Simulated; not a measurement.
# V_Si (−2) in a 64-atom cell of SiC (F-43m)

How does the lattice of SiC (F-43m) respond to V_Si at charge −2, and which states lie at the filling edge? The model is a cell of 64 host atoms with 1 Si taken out.

Main program and level: unnamed code; plane-wave PAW DFT, r2SCAN; relaxation and single points of a defect supercell at fixed charge in a uniform background.

## (1) Starting point

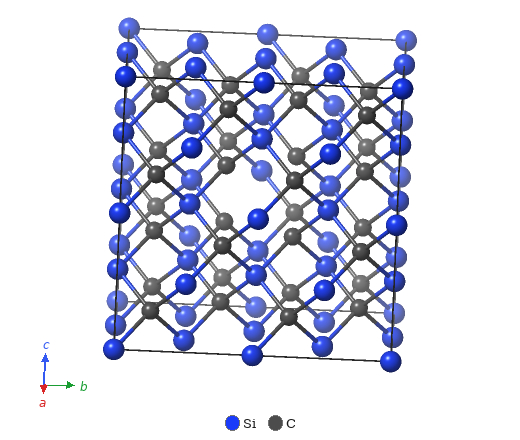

The cell as given, slightly off an axis (silicon blue, carbon dark grey). Bonds to atoms that aren't drawn are left out. Some periodic images of atoms are drawn too.

The cell holds 63 atoms: 31 Si and 32 C. Its edges and angles: a = 8.713 Å, b = 8.713 Å, c = 8.713 Å, α = 90.0°, β = 90.0°, γ = 90.0°. It derives from SiC (space group F-43m). Nearest the centre at fractional (0.500, 0.500, 0.500): C31 at 1.89 Å, C46 at 1.89 Å, C53 at 1.89 Å, C8 at 1.89 Å, Si27 at 3.08 Å, Si28 at 3.08 Å, Si19 at 3.08 Å, Si12 at 3.08 Å. The cell carries charge −2.

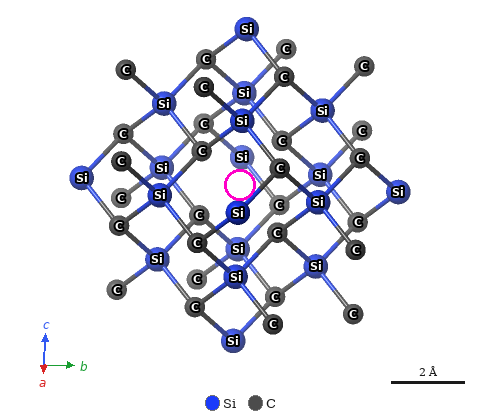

The atoms within 5 Å of the centre. A ring marks the centre wherever it is empty.

As a file:

```xyz
63
Lattice="8.7132 0.0000 0.0000 0.0000 0.0000 -8.7132 0.0000 8.7132 0.0000" Properties=species:S:1:pos:R:3 pbc="T T T"
Si    0.0000    0.0000    0.0000
Si    0.0000    2.1783   -2.1783
Si    2.1783    2.1783    0.0000
Si    2.1783    0.0000   -2.1783
C     1.0891    3.2674   -1.0891
C     1.0891    1.0891   -3.2674
C     3.2674    1.0891   -1.0891
C     3.2674    3.2674   -3.2674
Si    0.0000    4.3566    0.0000
Si    0.0000    6.5349   -2.1783
Si    2.1783    6.5349    0.0000
Si    2.1783    4.3566   -2.1783
C     1.0891    7.6240   -1.0891
C     1.0891    5.4457   -3.2674
C     3.2674    5.4457   -1.0891
C     3.2674    7.6240   -3.2674
Si    0.0000    0.0000   -4.3566
Si    0.0000    2.1783   -6.5349
Si    2.1783    2.1783   -4.3566
Si    2.1783    0.0000   -6.5349
C     1.0891    3.2674   -5.4457
C     1.0891    1.0891   -7.6240
C     3.2674    1.0891   -5.4457
C     3.2674    3.2674   -7.6240
Si    0.0000    4.3566   -4.3566
Si    0.0000    6.5349   -6.5349
Si    2.1783    6.5349   -4.3566
Si    2.1783    4.3566   -6.5349
C     1.0891    7.6240   -5.4457
C     1.0891    5.4457   -7.6240
C     3.2674    5.4457   -5.4457
C     3.2674    7.6240   -7.6240
Si    4.3566    0.0000    0.0000
Si    4.3566    2.1783   -2.1783
Si    6.5349    2.1783    0.0000
Si    6.5349    0.0000   -2.1783
C     5.4457    3.2674   -1.0891
C     5.4457    1.0891   -3.2674
C     7.6240    1.0891   -1.0891
C     7.6240    3.2674   -3.2674
Si    4.3566    4.3566    0.0000
Si    4.3566    6.5349   -2.1783
Si    6.5349    6.5349    0.0000
Si    6.5349    4.3566   -2.1783
C     5.4457    7.6240   -1.0891
C     5.4457    5.4457   -3.2674
C     7.6240    5.4457   -1.0891
C     7.6240    7.6240   -3.2674
Si    4.3566    0.0000   -4.3566
Si    4.3566    2.1783   -6.5349
Si    6.5349    2.1783   -4.3566
Si    6.5349    0.0000   -6.5349
C     5.4457    3.2674   -5.4457
C     5.4457    1.0891   -7.6240
C     7.6240    1.0891   -5.4457
C     7.6240    3.2674   -7.6240
Si    4.3566    6.5349   -6.5349
Si    6.5349    6.5349   -4.3566
Si    6.5349    4.3566   -6.5349
C     5.4457    7.6240   -5.4457
C     5.4457    5.4457   -7.6240
C     7.6240    5.4457   -5.4457
C     7.6240    7.6240   -7.6240
```

The host's dielectric constants go in as inputs: 7.06 for the electrons alone, 10.43 with the ions, computed on the host (DFPT, PBEsol, on the r2SCAN cell), and a cell off the functional's own equilibrium shifts the ionic part.

The cell's shortest repeat is 8.7 Å.

Spin is on, and the cell's moment is fixed at 2 μB.

## (2) Relaxing the atoms, r2SCAN

Each atom starts 0.05 Å or so off its site in a random direction: a symmetric start keeps its symmetry, and would miss off-centre moves and Jahn–Teller distortions. Forces are taken at one point at (¼, ¼, ¼). The cell holds 2 electrons more than the neutral one, with a uniform background that keeps it neutral on the whole. The moment is locked at 2 μB to get this spin state; other moments, where tried, are runs of their own.

qm2_M2.relax/input.yaml reads:

```yaml
crystal:
  lattice:
    - [4.35659249, 0.0, 0.0]
    - [0.0, 0.0, -4.35659249]
    - [0.0, 4.35659249, 0.0]
  atoms:
    - { symbol: Si, position: [0.0, 0.0, 0.0] }
    - { symbol: Si, position: [0.0, 0.5, 0.5] }
    - { symbol: Si, position: [0.5, 0.0, 0.5] }
    - { symbol: Si, position: [0.5, 0.5, 0.0] }
    - { symbol: C, position: [0.25, 0.25, 0.75] }
    - { symbol: C, position: [0.25, 0.75, 0.25] }
    - { symbol: C, position: [0.75, 0.25, 0.25] }
    - { symbol: C, position: [0.75, 0.75, 0.75] }
  supercell: [2, 2, 2]
  defects: [{ vacancy: 56 }]
total_charge: -2
basis:
  ecutwfc: 500
  xc_grid: 2
hamiltonian:
  xc: r2scan
  pseudopotentials: { kind: paw, paw: { folder: soft_1 } }
kpoints:
  mp_grid: { grid: [1, 1, 1], shift: [0.25, 0.25, 0.25] }
magnetization:
  spin_polarized: true
  initial_magnetization: 2
  spin_locking: { lock_magnetization: hard }
scf:
  occupations: { method: fixed }
  max_iter: 100
output:
  forces: true
  charged_corrections: { epsilon: 7.06, static_epsilon: 10.43 }
relax:
  f_tol: 0.02
  max_steps: 80
  random_displacement: { amplitude: 0.05, seed: 5000 }
checkpoint:
  write: "../qm2_M2.relax.run"
  compress: false
  write_wavefunctions: true
  write_every: 100000
```

Launch:

```console
$ dft run input.yaml --threads 8 --pin off --max-ram 15073MiB --backend cpu --events-out ev --progress --plain --runs-dir out
```

Numbers of over 12 decimals in the logs are rounded to 6 here.

What it wrote:

```text
[... repeated set-up lines and file paths are left out, and long positions are rounded to six places ...]
Warning: This run holds its total moment fixed (magnetization.spin_locking.lock_magnetization: hard) and mixes its density by anderson or broyden (scf.mixing.algorithm, typed or taken by auto). [...]
Engine: dft, aarch64-unknown-linux-gnu
Pseudopotentials: kind: paw
Pseudopotential: Si, paw, valence charge 4, recommended cutoff 500 eV (meta_gga), soft_1/Si.paw
Pseudopotential: C, paw, valence charge 4, recommended cutoff 500 eV (meta_gga), soft_1/C.paw
Functional definition: r2SCAN
  parameter k0 = 0.174
  parameter k1 = 0.065
  parameter a1 = 4.9479
  exchange = r2scan_x(k0 = k0, k1 = k1, a1 = a1)
  correlation = r2scan_c
Crystal: 63 atoms, lattice volume = 661.501 Å³
Basis set: ecut = 500 eV, 16831 PW (Γ), exchange–correlation on 128×128×128 points (8 copies of the dense FFT grid, shifted against one another)
Bands: 191, of which v1, the nominal top of the filled ones, is band 127 counted from 1 (126 counted from 0)
Symmetry: 1 space group operations
k-points: 1
Non-local potential: Si, projectors of the file, l = 0: 2, l = 1: 2, l = 2: 1
Non-local potential: C, projectors of the file, l = 0: 2, l = 1: 2, l = 2: 1
PAW form: soft (Blöchl's): semilocal exchange-correlation on the pseudo side does not see the compensation charge
PAW frozen core: Si, regenerated for the run's functional (the file was generated under x = pbe(κ = 0.804, μ = 0.219515), c = pbe(β = 0.066725))
PAW frozen core: C, regenerated for the run's functional (the file was generated under x = pbe(κ = 0.804, μ = 0.219515), c = pbe(β = 0.066725))
PAW one-centre angular grid: Si, 302 points (default); XC on 160 Gauss nodes
PAW one-centre angular grid: C, 302 points (default); XC on 219 of its mesh's 2255 points in the sphere
Initial density: superposition of atomic densities (chi_scale 0.1, normalization cell)
Starting moments: Σ|m| = 2 μB on 63 of 63 sites
Initial wavefunctions: pseudopotential atomic-orbital guess
Functional: x = r2scan, c = r2scan; τ floored in thin density (d = 2e-4 eV/Å³)
SCF iter   1: F=—  HF=-27891.573759 eV  |F-HF|=—  |Δ(HF+E_count)|=         —  Δρ=7.06e-2 (↑7.06e-2 ↓6.96e-2)  dr2=1.62e2  dr2_τ=4.31e0  dr2_m=4.47e-1  M=2.000 μB ∫|m|=2.019 μB  β_m=1.20  ethr=3.10e-3  ⟨swp⟩=5.0  Hψ=1328  notcnv=0  defer=120
preconditioner: auto → Resta (q_TF=auto, 2.326 Å⁻¹)  ε∞=3.9  [insulator: Δε(μ)=0.212 eV  Ē_g=13.485 eV  n_scr=146 (ndim 8)  ℏωp=23.0 eV  f_vac=0.000  ε∞_Penn≈3.9]
spin=Collinear: Resta preconditioning applied to the charge; magnetization (m = ρ↑ − ρ↓) channel mixes plain (no charge-response kernel on spin).
SCF iter   2: F=—  HF=-27861.366181 eV  |F-HF|=—  |Δ(HF+E_count)|=    3.02e1  Δρ=4.11e-2 (↑4.09e-2 ↓4.11e-2)  dr2=5.34e1  dr2_τ=2.12e-1  dr2_m=8.55e-3  M=2.000 μB ∫|m|=2.256 μB  β_m=1.20  ethr=3.10e-3  ⟨swp⟩=3.5  Hψ=667  notcnv=0  defer=123  κ⁻¹=1.0e0(r=1)
SCF iter   3: F=—  HF=-27851.655620 eV  |F-HF|=—  |Δ(HF+E_count)|=    9.71e0  Δρ=1.59e-2 (↑1.59e-2 ↓1.56e-2)  dr2=4.50e0  dr2_τ=2.14e-2  dr2_m=9.86e-3  M=2.000 μB ∫|m|=2.397 μB  β_m=1.20  ethr=3.10e-3  ⟨swp⟩=3.0  Hψ=603  notcnv=0  defer=123  κ⁻¹=6.3e-2(r=2)
SCF iter   4: F=—  HF=-27852.136855 eV  |F-HF|=—  |Δ(HF+E_count)|=   4.81e-1  Δρ=1.04e-2 (↑1.03e-2 ↓1.04e-2)  dr2=1.64e0  dr2_τ=8.77e-3  dr2_m=6.08e-4  M=2.000 μB ∫|m|=2.372 μB  β_m=1.20  ethr=1.77e-3  ⟨swp⟩=2.0  Hψ=448  notcnv=0  defer=123  κ⁻¹=4.6e-3(r=3)
SCF iter   5: F=—  HF=-27852.405585 eV  |F-HF|=—  |Δ(HF+E_count)|=   2.69e-1  Δρ=2.14e-3 (↑2.14e-3 ↓2.00e-3)  dr2=9.19e-2  dr2_τ=7.68e-4  dr2_m=2.14e-3  M=2.000 μB ∫|m|=2.333 μB  β_m=1.20  ethr=6.46e-4  ⟨swp⟩=3.0  Hψ=496  notcnv=0  defer=123  κ⁻¹=3.2e-4(r=4)
SCF iter   6: F=—  HF=-27852.416361 eV  |F-HF|=—  |Δ(HF+E_count)|=   1.08e-2  Δρ=8.42e-4 (↑8.13e-4 ↓8.42e-4)  dr2=1.67e-2  dr2_τ=1.53e-4  dr2_m=1.58e-4  M=2.000 μB ∫|m|=2.337 μB  β_m=1.20  ethr=3.62e-5  ⟨swp⟩=3.0  Hψ=628  notcnv=0  defer=124  κ⁻¹=1.9e-4(r=5)
SCF iter   7: F=—  HF=-27852.419449 eV  |F-HF|=—  |Δ(HF+E_count)|=   3.09e-3  Δρ=4.78e-4 (↑4.58e-4 ↓4.78e-4)  dr2=3.30e-3  dr2_τ=3.10e-5  dr2_m=3.27e-5  M=2.000 μB ∫|m|=2.340 μB  β_m=1.20  ethr=6.59e-6  ⟨swp⟩=2.0  Hψ=465  notcnv=0  defer=124  κ⁻¹=3.3e-5(r=6)
SCF iter   8: F=—  HF=-27852.420655 eV  |F-HF|=—  |Δ(HF+E_count)|=   1.21e-3  Δρ=2.87e-4 (↑2.87e-4 ↓2.82e-4)  dr2=1.23e-3  dr2_τ=9.17e-6  dr2_m=1.10e-5  M=2.000 μB ∫|m|=2.338 μB  β_m=1.20  ethr=1.30e-6  ⟨swp⟩=2.0  Hψ=382  notcnv=0  defer=124  κ⁻¹=5.5e-6(r=7)
SCF iter   9: F=—  HF=-27852.421080 eV  |F-HF|=—  |Δ(HF+E_count)|=   4.25e-4  Δρ=1.31e-4 (↑1.28e-4 ↓1.31e-4)  dr2=2.98e-4  dr2_τ=1.89e-6  dr2_m=1.87e-6  M=2.000 μB ∫|m|=2.337 μB  β_m=1.20  ethr=4.83e-7  ⟨swp⟩=2.0  Hψ=465  notcnv=0  defer=124  κ⁻¹=1.8e-6(r=8)
SCF iter  10: F=—  HF=-27852.421212 eV  |F-HF|=—  |Δ(HF+E_count)|=   1.32e-4  Δρ=4.79e-5 (↑3.97e-5 ↓4.79e-5)  dr2=3.52e-5  dr2_τ=4.10e-7  dr2_m=2.52e-6  M=2.000 μB ∫|m|=2.336 μB  β_m=1.20  ethr=1.17e-7  ⟨swp⟩=2.0  Hψ=491  notcnv=0  defer=124  κ⁻¹=5.4e-7(r=8)
SCF iter  11: F=—  HF=-27852.421226 eV  |F-HF|=—  |Δ(HF+E_count)|=   1.35e-5  Δρ=2.39e-5 (↑2.01e-5 ↓2.39e-5)  dr2=1.13e-5  dr2_τ=6.57e-8  dr2_m=3.58e-7  M=2.000 μB ∫|m|=2.336 μB  β_m=1.20  ethr=3.94e-9  ⟨swp⟩=4.5  Hψ=1097  notcnv=0  κ⁻¹=2.5e-6(r=8)
SCF iter  12: F=-27852.421226 eV  HF=-27852.421227 eV  |F-HF|=4.40e-7  |Δ(HF+E_count)|=   9.58e-7  Δρ=1.10e-5 (↑1.02e-5 ↓1.10e-5)  dr2=2.21e-6  dr2_τ=1.35e-8  dr2_m=4.50e-8  M=2.000 μB ∫|m|=2.336 μB  ethr=3.94e-9  ⟨swp⟩=4.5  Hψ=1011  notcnv=0
SCF 1 converged in 12 iterations: F = -27852.421226 eV  dr2 = 2.21e-6
  greatest PAW one-centre occupation: 0.699 electrons in one spin orbital (limit 2), on the C atom at site 52 (counted from 0), in its partial waves of l = 0
relax step   1: F+E_penalty+E_count = -27852.42122634 eV  Δ(F+E_penalty+E_count) = +0.000e0 eV  max|allowed force component| = 2.698e0 eV/Å  Δτ_max = 0.0000 Å  (12 SCF iters, dr2 threshold 1.00e-5 eV, accepted)
[... the SCF cycles and remarks between the steps are left out from here to the last step ...]
relax step   2: F+E_penalty+E_count = -27855.02038307 eV  Δ(F+E_penalty+E_count) = -2.599e0 eV  max|allowed force component| = 1.459e0 eV/Å  Δτ_max = 0.1636 Å  (8 SCF iters, dr2 threshold 1.00e-4 eV, accepted)
relax step   3: F+E_penalty+E_count = -27855.22114583 eV  Δ(F+E_penalty+E_count) = -2.008e-1 eV  max|allowed force component| = 2.911e0 eV/Å  Δτ_max = 0.1455 Å  (7 SCF iters, dr2 threshold 1.00e-4 eV, accepted)
relax step   4: F+E_penalty+E_count = -27855.71823339 eV  Δ(F+E_penalty+E_count) = -4.971e-1 eV  max|allowed force component| = 4.908e-1 eV/Å  Δτ_max = 0.1074 Å  (7 SCF iters, dr2 threshold 1.00e-4 eV, accepted)
relax step   5: F+E_penalty+E_count = -27855.73530028 eV  Δ(F+E_penalty+E_count) = -1.707e-2 eV  max|allowed force component| = 7.020e-2 eV/Å  Δτ_max = 0.0262 Å  (6 SCF iters, dr2 threshold 1.51e-5 eV, accepted)
relax step   6: F+E_penalty+E_count = -27855.73635978 eV  Δ(F+E_penalty+E_count) = -1.060e-3 eV  max|allowed force component| = 2.171e-2 eV/Å  Δτ_max = 0.0051 Å  (8 SCF iters, accepted)
SCF iter   1: F=—  HF=-27855.736088 eV  |F-HF|=—  |Δ(HF+E_count)|=         —  Δρ=4.67e-5 (↑4.38e-5 ↓4.67e-5)  dr2=4.66e-5  dr2_τ=9.39e-6  dr2_m=1.90e-6  M=2.000 μB ∫|m|=2.325 μB  β_m=1.20  ethr=1.96e-7  ⟨swp⟩=5.0  Hψ=739  notcnv=0  defer=124
SCF iter   2: F=—  HF=-27855.736448 eV  |F-HF|=—  |Δ(HF+E_count)|=   3.61e-4  Δρ=2.92e-5 (↑2.92e-5 ↓2.89e-5)  dr2=2.19e-5  dr2_τ=3.70e-8  dr2_m=6.07e-8  M=2.000 μB ∫|m|=2.325 μB  β_m=1.20  ethr=1.83e-8  ⟨swp⟩=2.0  Hψ=599  notcnv=0  defer=121  κ⁻¹=1.0e0(r=1)
SCF iter   3: F=—  HF=-27855.736444 eV  |F-HF|=—  |Δ(HF+E_count)|=   4.51e-6  Δρ=1.46e-5 (↑1.46e-5 ↓1.45e-5)  dr2=5.39e-6  dr2_τ=1.11e-8  dr2_m=1.42e-8  M=2.000 μB ∫|m|=2.325 μB  β_m=1.20  ethr=8.61e-9  ⟨swp⟩=2.0  Hψ=460  notcnv=0  defer=121  κ⁻¹=2.1e-1(r=2)
SCF iter   4: F=—  HF=-27855.736443 eV  |F-HF|=—  |Δ(HF+E_count)|=   8.96e-7  Δρ=5.30e-6 (↑5.30e-6 ↓5.25e-6)  dr2=7.69e-7  dr2_τ=2.85e-9  dr2_m=7.02e-9  M=2.000 μB ∫|m|=2.325 μB  β_m=1.20  ethr=2.12e-9  ⟨swp⟩=2.0  Hψ=466  notcnv=0  defer=121  κ⁻¹=1.3e-2(r=3)
SCF iter   5: F=—  HF=-27855.736443 eV  |F-HF|=—  |Δ(HF+E_count)|=   2.69e-8  Δρ=2.39e-6 (↑2.31e-6 ↓2.39e-6)  dr2=1.13e-7  dr2_τ=7.38e-10  dr2_m=2.48e-9  M=2.000 μB ∫|m|=2.325 μB  β_m=1.20  ethr=3.03e-10  ⟨swp⟩=2.0  Hψ=472  notcnv=0  defer=121  κ⁻¹=3.3e-3(r=4)
SCF iter   6: F=-27855.736443 eV  HF=-27855.736443 eV  |F-HF|=9.30e-9  |Δ(HF+E_count)|=   4.01e-8  Δρ=1.49e-6 (↑1.32e-6 ↓1.49e-6)  dr2=3.74e-8  dr2_τ=2.51e-10  dr2_m=8.01e-10  M=2.000 μB ∫|m|=2.325 μB  ethr=3.94e-11  ⟨swp⟩=4.0  Hψ=913  notcnv=0
SCF 7 converged in 6 iterations: F = -27855.736443 eV  dr2 = 3.74e-8
relax step   7: F+E_penalty+E_count = -27855.73644305 eV  Δ(F+E_penalty+E_count) = -8.327e-5 eV  max|allowed force component| = 2.507e-3 eV/Å  Δτ_max = 0.0011 Å  (6 SCF iters, accepted)
NSCF: frozen V_eff on 1 k-points
the band table was solved once a step of the walk had ended and its energy, with any forces and stress, was formed, with the checks that follow a solve (2203 applications of the Hamiltonian). They found nothing against the state; [...]
iter 1 solved again at ethr=1.47e-11 eV; its pass at ethr=3.10e-3 eV (dr2=3.74e-8 eV) is discarded
SCF iter   1: F=—  HF=-27855.736443 eV  |F-HF|=—  |Δ(HF+E_count)|=         —  Δρ=1.49e-6 (↑1.32e-6 ↓1.49e-6)  dr2=3.74e-8  dr2_τ=2.51e-10  dr2_m=7.99e-10  M=2.000 μB ∫|m|=2.325 μB  β_m=1.20  ethr=1.47e-11  ⟨swp⟩=1.0  Hψ=1062  notcnv=0
SCF iter   2: F=-27855.736443 eV  HF=-27855.736443 eV  |F-HF|=4.26e-9  |Δ(HF+E_count)|=   7.77e-9  Δρ=1.07e-6 (↑9.94e-7 ↓1.07e-6)  dr2=2.32e-8  dr2_τ=1.00e-10  dr2_m=1.24e-10  M=2.000 μB ∫|m|=2.325 μB  ethr=1.47e-11  ⟨swp⟩=3.0  Hψ=839  notcnv=0
SCF 8 converged in 2 iterations: F = -27855.736443 eV  dr2 = 2.32e-8
NSCF: frozen V_eff on 1 k-points
the band table was solved once a step of the walk had ended and its energy, with any forces and stress, was formed, with the checks that follow a solve (1372 applications of the Hamiltonian). They found nothing against the state; [...]
SCF converged after 2 iterations
Stability not checked: this state was not tested for a lower state beside it, because the mixer in use, unlike msr1, does not test its closes by its own steps (another_mixer; see scf.mixing.algorithm and scf.lower_state_search)
Magnetization: 2.0000 μB (128.0000 up, 126.0000 down)
Absolute magnetization: 2.3307 μB (∫|ρ↑−ρ↓|, with the PAW one-centre terms)
Spin contamination: 0.0281 ħ² per cell (⟨S²⟩ above its minimum at these occupations)
Per-site moments (μB) at R_I (Å): [(2.951043537303103e-6, 0.777753), (-0.000516949, 0.776946), (-0.000517056, 0.776968), [... 60 left out ...]
Free energy (F): -27855.736443 eV
Harris-Foulkes:  -27855.736443 eV  (|F-HF|=4.26e-9)
Internal energy: -27855.736443 eV  (E = F + TS)
E sigma→0 (E₀):  -27855.736443 eV
Fermi energy:    10.178665 (↑ 9.996041, ↓ 10.178665) eV
--- Per-component energies (eV) ---
  E_band       = 738.456927
  E_kinetic    = 4263.646188
  E_local      = -3242.247370  (includes V_loc(G=0)·N_el)
  E_nonlocal   = 1396.383291
  E_hartree    = 1094.233020
  E_xc         = -3210.042785
  E_vxc        = -3742.151855  (∫ρ·V_xc dr)
  E_paw        = -19320.906864  (= ΣΔE_a)
  E_vpaw       = -300.314043  (= ΣTr[D̂ρ^β])
  E_aug_tail   = 0.000452  (compensation charges beyond the density's cutoff)
  E_vtau       = 174.675020  (kinetic-family band-sum trace: ∫τ·v_τ [+ j·A + Jᵃ·Aᵃ] dr)
  E_ewald      = -8833.640186
  E_core_change = -3.162190  (= ΣΔE_core)
  E_smearing   = -0.000000  (= −TS)
  E_closure    = -0.000000  (closes the sum)
  E_deformation_potential = -35.396541  (in the stress; not in F)
  Σ components = -27855.736443   (vs F -27855.736443, Δ=0.00e0)
--- Forces (eV/Å), atoms counted from 1 ---
  atom   1  Si     0.00071101     0.00021427     0.00076530
  atom   2  Si    -0.00041291    -0.00007140    -0.00047387
  [... 5 atoms left out ...]
  atom   8  C     -0.00230667    -0.00147108    -0.00074916
  [... 3 atoms left out ...]
  atom  12  Si     0.00170940     0.00048691    -0.00024708
  [... 6 atoms left out ...]
  atom  19  Si     0.00192973     0.00200988     0.00144548
  [... 7 atoms left out ...]
  atom  27  Si    -0.00040747     0.00154390     0.00018545
  atom  28  Si    -0.00070494    -0.00063675    -0.00095347
  [... 2 atoms left out ...]
  atom  31  C      0.00074460     0.00056976    -0.00046831
  [... 12 atoms left out ...]
  atom  44  Si     0.00041427     0.00004330    -0.00031077
  [... 1 atom left out ...]
  atom  46  C      0.00069615     0.00038958     0.00016690
  [... 3 atoms left out ...]
  atom  50  Si     0.00030921    -0.00154867    -0.00159010
  [... 2 atoms left out ...]
  atom  53  C     -0.00008988    -0.00022681     0.00002298
  [... 10 atoms left out ...]
  max |Σ_I F_I| component: 9.76e-4 eV/Å
--- Charged-cell corrections in eV (Makov–Payne, q = -2.000 e, ε = 10.430) ---
  F (periodic)     = -27855.736443  (uncorrected; the corrections below are reported, never added to it)
  E_corr1          = +0.899136  (monopole, q²α_M/2εL)
  F Makov-Payne    = -27854.837307  (F + E_corr1; no measured alignment; for a localised charge, not one spread in a band: unchecked)
  no potential alignment in this run, which stands beside a crystal: run the host's input off dft write-host-input, and read the two finished runs by dft place-levels (neither reads a slab, a wire or a sheet, whose cell leaves a vacuum)
--- Band table (eV) ---
  k-point 0 ↑: bands = ["-6.8781", "-6.0983", "-6.0982", "-5.9369", [... 183 left out ...] "17.7139", "17.7683", "17.7702", "17.7703"]
  k-point 0 ↓: bands = ["-6.8497", "-6.0606", "-6.0606", "-5.9145", [... 183 left out ...] "17.7368", "17.7756", "17.8157", "17.8158"]
--- Relaxed structure (7 steps of the walk, 7 accepted, 0 SCFs on fresh bases) ---
  F+E_penalty+E_count = -27855.73644305 eV   max|allowed force component| = 2.507e-3 eV/Å
  atoms:
    - { symbol: Si, position: [-0.000208, -7.200812881321092e-5, -0.000169] }
    - { symbol: Si, position: [0.000840, 0.249907, 0.249815] }
    [... 5 atoms left out ...]
    - { symbol: C, position: [0.366419, 0.366545, 0.366455] }
    [... 3 atoms left out ...]
    - { symbol: Si, position: [0.253747, 0.253881, 0.494989] }
    [... 6 atoms left out ...]
    - { symbol: Si, position: [0.253747, 0.495091, 0.253783] }
    [... 7 atoms left out ...]
    - { symbol: Si, position: [0.251641, 0.499306, 0.747390] }
    - { symbol: Si, position: [0.251641, 0.747488, 0.499218] }
    [... 2 atoms left out ...]
    - { symbol: C, position: [0.364804, 0.636191, 0.636098] }
    [... 12 atoms left out ...]
    - { symbol: Si, position: [0.747361, 0.251766, 0.499213] }
    [... 1 atom left out ...]
    - { symbol: C, position: [0.636063, 0.364934, 0.636100] }
    [... 3 atoms left out ...]
    - { symbol: Si, position: [0.499176, 0.747481, 0.251686] }
    [... 2 atoms left out ...]
    - { symbol: C, position: [0.636063, 0.636190, 0.364846] }
    [... 10 atoms left out ...]
```

It took 2.3 min on 8 threads of Arm Neoverse N1, shared host; peak memory 2.1 GiB.

(Continued in part 2 of 2.)

[Logs are printed without paths, hosts, clocks, repeated set-up lines and the standing remarks that a program may print on its own settings, such as how far it seeks lower states.]

[Hosts, paths, dates, database ids (printed as entryN), source tags and the programs' standing remarks are cut or masked in the printed files.]

[A defect's name tells the site on which it was built; relaxed atoms can leave that site.]

[For some hosts the program warned that the k-mesh of the response run may be too coarse for force constants and the static dielectric constant; such warnings are not shown here.]
